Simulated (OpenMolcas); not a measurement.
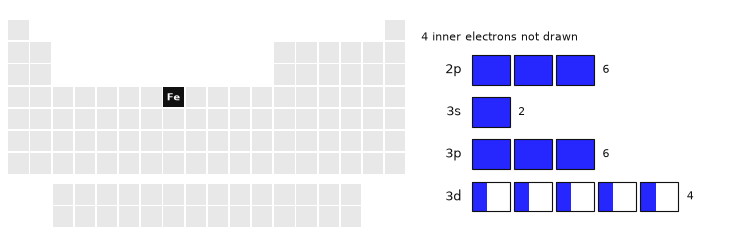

Left, the place of iron in the periodic table; right, the outer shells of the leading configuration of the lowest level: a box for each of the 2l + 1 orbitals, shaded by the share of the shell that is filled, with the electron count at the right.

# Run report: Fe⁴⁺, multiconfigurational calculation (part 1 of 2)

- system: Fe⁴⁺, among 6 point charges of −2 e at 1.68 Å, octahedron (Oh), whose field is part of the energies.
- method: state-averaged CASSCF, active space 4 electrons in the shell 3d, basis ANO-RCC-VDZP, DKH2 scalar Hamiltonian, spin-orbit coupling by RASSI with atomic mean-field integrals (OpenMolcas)

Input:
```
&GATEWAY
Coord
1

Fe 0.0 0.0 0.0
Basis=ANO-RCC-VDZP
Group=XYZ
NoMove
AngMom=0.0 0.0 0.0
AMFI
XField
3 Angstrom 0
1.680000 0.000000 0.000000 -2.000000
0.000000 1.680000 0.000000 -2.000000
0.000000 0.000000 1.680000 -2.000000
&SEWARD
&RASSCF
FileOrb=start.orb
Symmetry=1
Spin=5
nActEl=4 0 0
Inactive=3 6
Ras2=5 0
CIRoot=5 5 1
SDav=5
CIMx=300
Iter=120 100
PrWF=0.3
OrbListing=Nothing
MaxOrb=0
>>> COPY $Project.JobIph JOB001
&RASSCF
FileOrb=start.orb
Symmetry=1
Spin=3
nActEl=4 0 0
Inactive=3 6
Ras2=5 0
CIRoot=45 45 1
SDav=45
CIMx=300
Iter=120 100
PrWF=0.3
OrbListing=Nothing
MaxOrb=0
>>> COPY $Project.JobIph JOB002
&RASSCF
FileOrb=start.orb
Symmetry=1
Spin=1
nActEl=4 0 0
Inactive=3 6
Ras2=5 0
CIRoot=50 50 1
SDav=50
CIMx=300
Iter=120 100
PrWF=0.3
OrbListing=Nothing
MaxOrb=0
>>> COPY $Project.JobIph JOB003
&RASSI
NrOfJobIphs=3 5 45 50
1 2 3 4 5
1 2 3 4 5 6 7 8 9 10 11 12 13 14 15 16 17 18 19 20 21 22 23 24 25 26 27
28 29 30 31 32 33 34 35 36 37 38 39 40 41 42 43 44 45
1 2 3 4 5 6 7 8 9 10 11 12 13 14 15 16 17 18 19 20 21 22 23 24 25 26 27
28 29 30 31 32 33 34 35 36 37 38 39 40 41 42 43 44 45 46 47 48 49 50
IphNames
JOB001
JOB002
JOB003
EJob
SpinOrbit
DIPRint=1.0
SOCoupling=1000.0
Subsets=2
Property=9
'ANGMOM' 1 'ANGMOM' 2 'ANGMOM' 3 'MLTPL  1' 1 'MLTPL  1' 2 'MLTPL  1' 3
'AMFI' 1 'AMFI' 2 'AMFI' 3
SOProperty=3
'ANGMOM' 1 'ANGMOM' 2 'ANGMOM' 3
```

The file start.orb holds starting orbitals from an earlier step. A driver script formed the levels outside the program, from RASSI's spin-orbit matrix and the active-space energies, averaged over the components of each term or state.

Hardware: 1 thread of Arm Neoverse V2, 24 GiB of memory available, shared host.

Run as:
```bash
OMP_NUM_THREADS=1 MOLCAS_MEM=1689 MOLCAS_PROJECT=a pymolcas a.inp > a.log  # once for each step of the input, in one work folder
```

Output (extracts):
```
--- SEWARD ---
Basis set label: FE.ANO-RCC...5S4P2D1F.

      Electronic valence basis set:
      ------------------
      Associated Effective Charge  26.000000 au
      Associated Actual Charge     26.000000 au
      Nuclear Model: Point charge

      Shell  nPrim  nBasis  Cartesian Spherical Contaminant
         s      21       5        X
         p      15       4        X
         d      10       2                 X
         f       6       1                 X
                  Relativistic Douglas-Kroll-Hess integrals:
                    - DKH order of Hamiltonian: 2
                    - DKH order of Properties : 0
                  Atomic mean-field integrals
--- RASSCF ---
Wave function specifications:
      -----------------------------

      Number of closed shell electrons          18
      Number of electrons in active shells       4
      Max number of holes in RAS1 space          0
      Max nr of electrons in RAS3 space          0
      Number of inactive orbitals                9
      Number of active orbitals                  5
      Number of secondary orbitals              20
      Spin quantum number                      2.0
      State symmetry                             1
Orbital specifications:
      -----------------------

      Symmetry species                           1   2
                                                ag  au
      Frozen orbitals                            0   0
      Inactive orbitals                          3   6
      Active orbitals                            5   0
      RAS1 orbitals                              0   0
      RAS2 orbitals                              5   0
      RAS3 orbitals                              0   0
      Secondary orbitals                         7  13
      Deleted orbitals                           0   0
      Number of basis functions                 15  19
      Number of CSFs                             5
      Number of root(s) required                 5
      Iter CI   SX   CI       RASSCF       Energy    max ROT     max BLB   max BLB  Level Ln srch  Step   QN
          iter iter root      energy       change     param      element    value   shift minimum  type update
 Nr of preliminary CI iterations:   1
      Total energies have been shifted. Add                -1000.00 au
        1   1    6    0  -282.05637283    0.00E+00  -2.38E-01*   4  10 2 -6.51E-01*  0.12   0.00    SX    NO
        2   1    6    0  -282.60712880   -5.51E-01* -2.02E-02    6  12 2  2.22E-01*  0.47   0.00    SX    NO
        3   1    5    0  -282.62212848   -1.50E-02*  9.77E-03    6  13 1  1.51E-02*  0.42   0.00    SX    NO
        4   1    5    0  -282.62276761   -6.39E-04* -9.07E-04    6  12 2  9.94E-03*  0.43   0.00    SX    NO
        5   1    4    0  -282.62279828   -3.07E-05*  4.33E-04    1  10 2  7.83E-04*  0.43   0.90    QN   YES
        6   1    3    0  -282.62279981   -1.53E-06*  5.52E-05    4  11 1  7.02E-05   0.43   1.10    QN   YES
        7   1    3    0  -282.62279983   -1.81E-08* -1.45E-06    6   9 2 -7.17E-06   0.43   1.02    QN   YES
        8   1    2    0  -282.62279983   -3.98E-11   3.50E-07    6   9 2 -1.11E-06   0.43   1.19    QN   YES
      Convergence after  8 iterations
        9   1    2    0  -282.62279983   -1.59E-12   3.50E-07    6  12 2 -1.32E-07   0.43   1.19    QN   YES
      Natural orbitals and occupation numbers for root  1
      sym 1:   1.000000   1.000000   0.000000   1.000000   1.000000
      Natural orbitals and occupation numbers for root  2
      sym 1:   1.000000  -0.000000   1.000000   1.000000   1.000000
      Natural orbitals and occupation numbers for root  3
      sym 1:   1.000000   1.000000   1.000000   1.000000   0.000000
::    RASSCF root number  1 Total energy:  -1282.63618602
::    RASSCF root number  2 Total energy:  -1282.63618602
::    RASSCF root number  3 Total energy:  -1282.61387571
::    RASSCF root number  4 Total energy:  -1282.61387571
::    RASSCF root number  5 Total energy:  -1282.61387571
--- RASSCF ---
Wave function specifications:
      -----------------------------

      Number of closed shell electrons          18
      Number of electrons in active shells       4
      Max number of holes in RAS1 space          0
      Max nr of electrons in RAS3 space          0
      Number of inactive orbitals                9
      Number of active orbitals                  5
      Number of secondary orbitals              20
      Spin quantum number                      1.0
      State symmetry                             1
Orbital specifications:
      -----------------------

      Symmetry species                           1   2
                                                ag  au
      Frozen orbitals                            0   0
      Inactive orbitals                          3   6
      Active orbitals                            5   0
      RAS1 orbitals                              0   0
      RAS2 orbitals                              5   0
      RAS3 orbitals                              0   0
      Secondary orbitals                         7  13
      Deleted orbitals                           0   0
      Number of basis functions                 15  19
      Number of CSFs                            45
      Number of root(s) required                45
      Iter CI   SX   CI       RASSCF       Energy    max ROT     max BLB   max BLB  Level Ln srch  Step   QN
          iter iter root      energy       change     param      element    value   shift minimum  type update
 Nr of preliminary CI iterations:   1
      Total energies have been shifted. Add                -1000.00 au
        1   1    4    0  -282.43574100    0.00E+00   1.28E-02    4  11 1 -1.73E-02*  0.42   0.00    SX    NO
        2   1    5    0  -282.43672347   -9.82E-04*  1.08E-03    5  10 2 -1.19E-02*  0.41   0.00    SX    NO
        3   1    4    0  -282.43676969   -4.62E-05*  6.45E-04    4  11 1 -8.75E-04*  0.41   0.00    SX    NO
        4   1    4    0  -282.43677200   -2.31E-06* -5.29E-05    5  10 2 -5.83E-04*  0.41   0.00    SX    NO
        5   1    4    0  -282.43677212   -1.17E-07*  2.98E-05    2  10 2 -4.65E-05   0.41   0.92    QN   YES
        6   1    3    0  -282.43677213   -6.29E-09   3.52E-06    4  11 1 -4.40E-06   0.41   1.10    QN   YES
      Convergence after  6 iterations
        7   1    3    0  -282.43677213   -7.21E-11   3.52E-06    5   7 2  2.48E-07   0.41   1.10    QN   YES
      Natural orbitals and occupation numbers for root  1
      sym 1:   1.004514   0.208948   0.076078   1.718385   0.992074
      Natural orbitals and occupation numbers for root  2
      sym 1:   0.992112   0.208726   0.076179   1.718548   1.004436
      Natural orbitals and occupation numbers for root  3
      sym 1:   1.711329   0.072761   0.217363   0.999094   0.999452
::    RASSCF root number  1 Total energy:  -1282.52562314
::    RASSCF root number  2 Total energy:  -1282.52562314
::    RASSCF root number  3 Total energy:  -1282.52562314
::    RASSCF root number  4 Total energy:  -1282.51196130
::    RASSCF root number  5 Total energy:  -1282.51196130
::    RASSCF root number  6 Total energy:  -1282.50539561
::    RASSCF root number  7 Total energy:  -1282.50539561
::    RASSCF root number  8 Total energy:  -1282.50539561
::    RASSCF root number  9 Total energy:  -1282.50393760
::    RASSCF root number 10 Total energy:  -1282.50393760
::    RASSCF root number 11 Total energy:  -1282.50393760
::    RASSCF root number 12 Total energy:  -1282.49364129
::    RASSCF root number 13 Total energy:  -1282.48674562
::    RASSCF root number 14 Total energy:  -1282.48674562
::    RASSCF root number 15 Total energy:  -1282.48674562
::    RASSCF root number 16 Total energy:  -1282.48433596
::    RASSCF root number 17 Total energy:  -1282.48060428
::    RASSCF root number 18 Total energy:  -1282.48060428
::    RASSCF root number 19 Total energy:  -1282.48060428
::    RASSCF root number 20 Total energy:  -1282.47265418
::    RASSCF root number 21 Total energy:  -1282.47265418
::    RASSCF root number 22 Total energy:  -1282.46932047
::    RASSCF root number 23 Total energy:  -1282.46932047
::    RASSCF root number 24 Total energy:  -1282.46932047
::    RASSCF root number 25 Total energy:  -1282.45936877
::    RASSCF root number 26 Total energy:  -1282.45936877
::    RASSCF root number 27 Total energy:  -1282.45936877
::    RASSCF root number 28 Total energy:  -1282.45353810
::    RASSCF root number 29 Total energy:  -1282.45353810
::    RASSCF root number 30 Total energy:  -1282.45353810
--- RASSCF ---
Wave function specifications:
      -----------------------------

      Number of closed shell electrons          18
      Number of electrons in active shells       4
      Max number of holes in RAS1 space          0
      Max nr of electrons in RAS3 space          0
      Number of inactive orbitals                9
      Number of active orbitals                  5
      Number of secondary orbitals              20
      Spin quantum number                      0.0
      State symmetry                             1
Orbital specifications:
      -----------------------

      Symmetry species                           1   2
                                                ag  au
      Frozen orbitals                            0   0
      Inactive orbitals                          3   6
      Active orbitals                            5   0
      RAS1 orbitals                              0   0
      RAS2 orbitals                              5   0
      RAS3 orbitals                              0   0
      Secondary orbitals                         7  13
      Deleted orbitals                           0   0
      Number of basis functions                 15  19
      Number of CSFs                            50
      Number of root(s) required                50
      Iter CI   SX   CI       RASSCF       Energy    max ROT     max BLB   max BLB  Level Ln srch  Step   QN
          iter iter root      energy       change     param      element    value   shift minimum  type update
 Nr of preliminary CI iterations:   1
      Total energies have been shifted. Add                -1000.00 au
        1   1    3    0  -282.34428205    0.00E+00  -6.21E-03    4  11 1 -8.40E-03*  0.41   0.00    SX    NO
        2   1    5    0  -282.34453681   -2.55E-04*  5.63E-04    6  10 2 -6.18E-03*  0.40   0.00    SX    NO
        3   1    4    0  -282.34454924   -1.24E-05* -3.22E-04    3  10 2 -4.55E-04*  0.40   0.00    SX    NO
        4   1    4    0  -282.34454988   -6.38E-07*  2.83E-05    6  10 2 -3.11E-04*  0.40   0.00    SX    NO
        5   1    3    0  -282.34454991   -3.32E-08*  1.50E-05    3  10 2 -2.51E-05   0.40   0.91    QN   YES
        6   1    3    0  -282.34454991   -1.83E-09   1.85E-06    4  11 1 -2.31E-06   0.40   1.11    QN   YES
      Convergence after  6 iterations
        7   1    3    0  -282.34454991   -2.14E-11   1.85E-06    6   7 2  1.42E-07   0.40   1.11    QN   YES
      Natural orbitals and occupation numbers for root  1
      sym 1:   1.097726   0.116399   0.167010   0.887203   1.731661
      Natural orbitals and occupation numbers for root  2
      sym 1:   1.727407   0.167950   1.111890   0.117530   0.875224
      Natural orbitals and occupation numbers for root  3
      sym 1:   1.684281   0.122599   1.023146   0.207422   0.962553
::    RASSCF root number  1 Total energy:  -1282.46497970
::    RASSCF root number  2 Total energy:  -1282.46497970
::    RASSCF root number  3 Total energy:  -1282.46497970
::    RASSCF root number  4 Total energy:  -1282.46359423
::    RASSCF root number  5 Total energy:  -1282.46359423
::    RASSCF root number  6 Total energy:  -1282.45114114
::    RASSCF root number  7 Total energy:  -1282.44820657
::    RASSCF root number  8 Total energy:  -1282.44820657
::    RASSCF root number  9 Total energy:  -1282.44820657
::    RASSCF root number 10 Total energy:  -1282.44783499
::    RASSCF root number 11 Total energy:  -1282.44352606
::    RASSCF root number 12 Total energy:  -1282.44352606
::    RASSCF root number 13 Total energy:  -1282.44352606
::    RASSCF root number 14 Total energy:  -1282.42906700
::    RASSCF root number 15 Total energy:  -1282.42906700
::    RASSCF root number 16 Total energy:  -1282.42906700
::    RASSCF root number 17 Total energy:  -1282.42493436
::    RASSCF root number 18 Total energy:  -1282.42493436
::    RASSCF root number 19 Total energy:  -1282.40990588
::    RASSCF root number 20 Total energy:  -1282.40558128
::    RASSCF root number 21 Total energy:  -1282.40558128
::    RASSCF root number 22 Total energy:  -1282.40558128
::    RASSCF root number 23 Total energy:  -1282.39876364
::    RASSCF root number 24 Total energy:  -1282.39876364
::    RASSCF root number 25 Total energy:  -1282.37669303
::    RASSCF root number 26 Total energy:  -1282.37332614
::    RASSCF root number 27 Total energy:  -1282.37332614
::    RASSCF root number 28 Total energy:  -1282.37332614
::    RASSCF root number 29 Total energy:  -1282.34780176
::    RASSCF root number 30 Total energy:  -1282.34780176
```

(Continued in part 2.) Outcome of the run: converged.

The OpenMolcas run behind this took 19 s on one thread of Arm Neoverse V2. The machine was shared, so the time is rough.
